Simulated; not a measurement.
# Atoms in CsPbF₃

CsPbF₃ in the cubic space group Pm3̄m, with a = 4.730 Å. The picture shows the structure after relaxing cell and atoms with LDA.

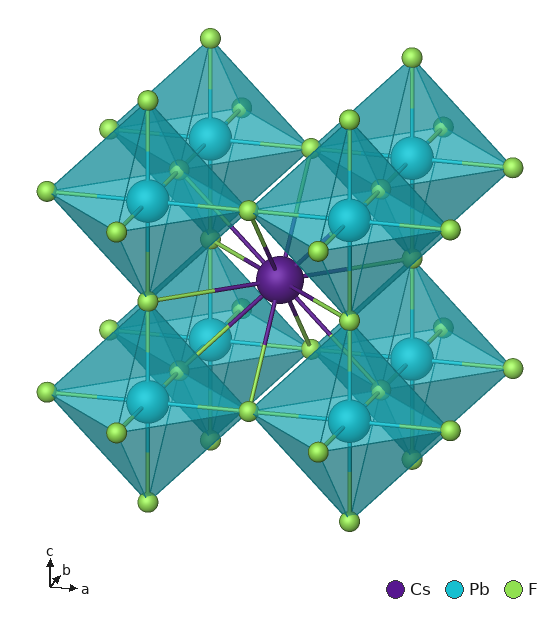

The Pb atoms sit inside the shaded polyhedra. The frame is the conventional cell. Atoms beyond the cell are drawn where they complete the neighbours of those inside.

Around each Cs lie twelve F, at the corners of a regular cuboctahedron, 3.34 Å away. Around each Pb lie six F, at the corners of a regular octahedron, 2.37 Å away. The CsF₁₂ cuboctahedra share faces and corners with one another. The PbF₆ octahedra share corners with one another. Each F is bound to four Cs and two Pb. Taken together, the bonds run through the whole crystal in three dimensions.

The conventional cell holds 1 formula unit in 105.8 Å³, which makes a density of 6.23 g/cm³.

Run time: 17 s on 3 threads of Intel Xeon at 2.30GHz, shared host (cell relaxation, LDA, CsPbF3, 5 atoms, k-mesh 4×4×4, cutoff 1142.9 eV).
